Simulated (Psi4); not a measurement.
# CHCl2F (dichlorofluoromethane): TPSS/def2-SVPD

What is the vertical singlet–triplet gap of CHCl2F (dichlorofluoromethane) at TPSS/def2-SVPD? 

Program for the calculation: Psi4 1.11.

1 further run of the same task is left out (set aside as unsound or not needed).

**Measured values to compare with.**

From NIST CCCBDB, for the gas: dipole moment 1.29 D.

The runs below are set against these values where they give the same quantity.

### Step 1. The structure to begin with

CHCl2F: 5 atoms, total charge 0, spin state singlet. SMILES: `FC(Cl)Cl`. The shape is that of a PBE0-D4/def2-TZVP optimisation.

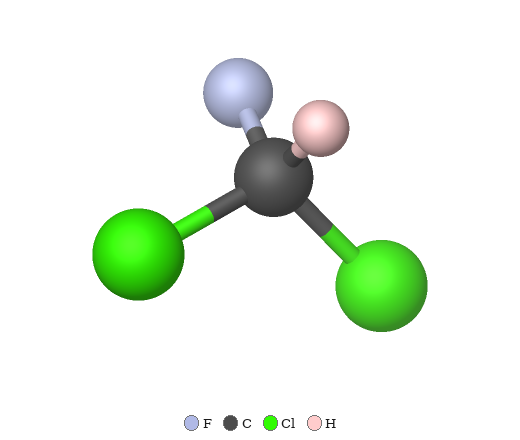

Viewed from a chosen angle; fluorine light blue, carbon dark grey, chlorine green, hydrogen pink.

### Step 2. The energy at TPSS/def2-SVPD

input.dat reads:

```
memory 1600 MB

molecule {
  0 1
  F     -0.590600     0.132500     1.230400
  C      0.006400     0.099400     0.030700
  Cl     1.459900    -0.886800     0.126900
  Cl    -1.120400    -0.525200    -1.167100
  H      0.294600     1.106400    -0.262500
  symmetry c1
  no_reorient
  no_com
}

set basis def2-SVPD
set puream true
set e_convergence 1e-09
set d_convergence 1e-08
set scf_type pk
set dft_radial_points 99
set dft_spherical_points 590

result, w = energy('tpss', return_wfn=True)
oeprop(w, 'MAYER_INDICES', 'MULLIKEN_CHARGES', 'LOWDIN_CHARGES')
print_variables()
```

Command:

```bash
psi4 -i input.dat -o output.dat -n 1
```

output.dat:

```text
[...]
  Running in c1 symmetry.
[...]
  Nuclear repulsion =  211.954260524294256
[...]
  Multiplicity = 1
[...]
  Nalpha       = 25
  Nbeta        = 25
[...]
    Number of basis functions: 105
[...]
   @RKS iter   1: -1058.56503006119328    6.05121e-02   3.39394e-03 ADIIS/DIIS
[...]
   @RKS iter  11: -1058.62078011521089   -1.59162e-12   4.75620e-09 DIIS
[...]
    Orbital Energies [Eh]
    ---------------------
    Doubly Occupied:
       1A   -101.011232     2A   -101.011178     3A    -24.476062
       4A    -10.210207     5A     -9.282001     6A     -9.281967
       7A     -7.069982     8A     -7.069968     9A     -7.058155
      10A     -7.058154    11A     -7.057932    12A     -7.057915
      13A     -1.182245    14A     -0.860289    15A     -0.796591
      16A     -0.631079    17A     -0.531402    18A     -0.495869
      19A     -0.487139    20A     -0.378117    21A     -0.377981
      22A     -0.329243    23A     -0.308189    24A     -0.305977
      25A     -0.293522
[...]
  @RKS Final Energy: -1058.62078011521089
   => Energetics <=
    Nuclear Repulsion Energy =            211.9542605242942557
    One-Electron Energy =               -1882.3604322409792076
    Two-Electron Energy =                 684.5247406204474601
    DFT Exchange-Correlation Energy =     -72.7393490189733853
    Empirical Dispersion Energy =           0.0000000000000000
    VV10 Nonlocal Energy =                  0.0000000000000000
    Total Energy =                      -1058.6207801152108914
[...]
 Multipole Moments:
 ------------------------------------------------------------------------------------
     Multipole            Electronic (a.u.)      Nuclear  (a.u.)        Total (a.u.)
 ------------------------------------------------------------------------------------
 L = 1.  Multiply by 2.5417464519 to convert [e a0] to [Debye]
 Dipole X            :         -1.3465200            1.4911829            0.1446629
 Dipole Y            :         40.3258835          -39.8896619            0.4362216
 Dipole Z            :         12.4721152          -12.6386773           -0.1665621
 Magnitude           :                                                    0.4888349
[...]
  Mulliken Charges: (a.u.)
   Center  Symbol    Alpha    Beta     Spin     Total
       1     F     4.66462  4.66462  0.00000 -0.32924
       2     C     2.55994  2.55994  0.00000  0.88012
       3    CL     8.66551  8.66551  0.00000 -0.33103
       4    CL     8.66551  8.66551  0.00000 -0.33103
       5     H     0.44441  0.44441  0.00000  0.11117
   Total alpha = 25.00000, Total beta = 25.00000, Total charge =  0.00000
  Lowdin Charges: (a.u.)
   Center  Symbol    Alpha    Beta     Spin     Total
       1     F     4.61463  4.61463  0.00000 -0.22925
[...]
```

It took 52 s on 1 thread of Intel Xeon Platinum 8259CL at 2.50GHz (Skylake/Cascade Lake), shared host; peak memory 0.66 GiB.

### Step 3. The triplet

input.json reads:

```json
{
 "schema_name": "qcschema_input",
 "schema_version": 1,
 "molecule": {
  "schema_name": "qcschema_molecule",
  "schema_version": 2,
  "symbols": ["F", "C", "Cl", "Cl", "H"],
  "geometry": [-1.11607225, 0.25038871, 2.32511902, 0.01209425, 0.18783878, 0.05801459, 2.75881117, -1.67580913, 0.23980625, -2.11724915, -0.99248416, -2.20549936, 0.55671332, 2.09079298, -0.49605311],
  "molecular_charge": 0,
  "molecular_multiplicity": 3,
  "fix_symmetry": "c1",
  "fix_com": true,
  "fix_orientation": true
 },
 "driver": "energy",
 "model": {
  "method": "tpss",
  "basis": "def2-SVPD"
 },
 "keywords": {
  "reference": "uks",
  "puream": true,
  "e_convergence": 1e-09,
  "d_convergence": 1e-08,
  "scf_type": "pk",
  "dft_radial_points": 99,
  "dft_spherical_points": 590,
  "maxiter": 100
 }
}
```

Command:

```bash
psi4 --qcschema input.json -n 1 --memory 1600MB
```

stdout:

```text
[...]
  Running in c1 symmetry.
[...]
  Nuclear repulsion =  211.954260614538413
[...]
  Multiplicity = 3
[...]
  Nalpha       = 26
  Nbeta        = 24
[...]
    Number of basis functions: 105
[...]
   @UKS iter   1: -1058.29379282949458    3.31749e-01   4.22465e-03 DIIS/ADIIS
[...]
   @UKS iter  16: -1058.39021159557274   -5.91172e-12   9.97509e-09 DIIS
[...]
   @S^2 Observed:                2.003905891E+00
[...]
    Orbital Energies [Eh]
    ---------------------
    Alpha Occupied:
       1A   -101.050134     2A   -101.050080     3A    -24.469362
       4A    -10.137035     5A     -9.316832     6A     -9.316799
       7A     -7.104362     8A     -7.104361     9A     -7.099077
      10A     -7.099069    11A     -7.090985    12A     -7.090979
      13A     -1.173886    14A     -0.877934    15A     -0.825218
      16A     -0.632478    17A     -0.519711    18A     -0.503355
      19A     -0.490854    20A     -0.394178    21A     -0.382740
      22A     -0.356040    23A     -0.346656    24A     -0.330249
      25A     -0.323881    26A     -0.074008
    Alpha Virtual:
[...]
  @UKS Final Energy: -1058.39021159557274
   => Energetics <=
    Nuclear Repulsion Energy =            211.9542606145384127
    One-Electron Energy =               -1881.5089301630041518
    Two-Electron Energy =                 683.9022774948221013
    DFT Exchange-Correlation Energy =     -72.7378195419291842
    Empirical Dispersion Energy =           0.0000000000000000
    VV10 Nonlocal Energy =                  0.0000000000000000
    Total Energy =                      -1058.3902115955727368
[...]
 Multipole Moments:
 ------------------------------------------------------------------------------------
     Multipole            Electronic (a.u.)      Nuclear  (a.u.)        Total (a.u.)
 ------------------------------------------------------------------------------------
 L = 1.  Multiply by 2.5417464519 to convert [e a0] to [Debye]
 Dipole X            :         -1.3716162            1.4911829            0.1195667
 Dipole Y            :         40.2994593          -39.8896619            0.4097974
 Dipole Z            :         12.5148497          -12.6386773           -0.1238276
 Magnitude           :                                                    0.4444810
[...]
```

The result, in JSON:

```text
{
 "driver": "energy",
 "model": {
  "method": "tpss",
  "basis": "def2-SVPD"
 },
 "success": true,
 "return_result": -1058.3902115955727,
 "properties": {
  "calcinfo_nbasis": 105,
  "calcinfo_nmo": 105,
  "calcinfo_nalpha": 26,
  "calcinfo_nbeta": 24,
  "calcinfo_natom": 5,
  "nuclear_repulsion_energy": 211.9542606145384,
  "return_energy": -1058.3902115955727,
  "scf_one_electron_energy": -1881.5089301630042,
  "scf_two_electron_energy": 683.9022774948221,
  "scf_xc_energy": -72.73781954192918,
  "scf_dipole_moment": [0.11956673804270634, 0.4097974164458833, -0.1238275880107178],
  "scf_total_energy": -1058.3902115955727,
  "scf_iterations": 16
 }
}
```

Wall time 1.8 min (1 thread of Intel Xeon Platinum 8259CL at 2.50GHz (Skylake/Cascade Lake), shared host); peak memory 0.67 GiB.

### Step 4. Outcome

At TPSS/def2-SVPD:

```
                                        quantity           value
                           singlet: total energy  -1058.62078 Eh
                          singlet: dipole moment          1.24 D
                            singlet: HOMO energy        -7.99 eV
                            singlet: LUMO energy        -1.44 eV
                          singlet: HOMO–LUMO gap         6.55 eV
                           triplet: total energy  -1058.39021 Eh
                          triplet: dipole moment          1.13 D
     triplet: HOMO energy (highest over α and β)        -2.01 eV
                                   triplet: ⟨S²⟩           2.004
vertical energy of the triplet above the singlet        6.274 eV
```

What this shows: At this shape the triplet lies 6.27 eV (145 kcal/mol) above the singlet. At TPSS/def2-SVPD: Experiment gives 1.29 D for the dipole moment (NIST CCCBDB), so the computed value is 0.05 D (4 %) too low.
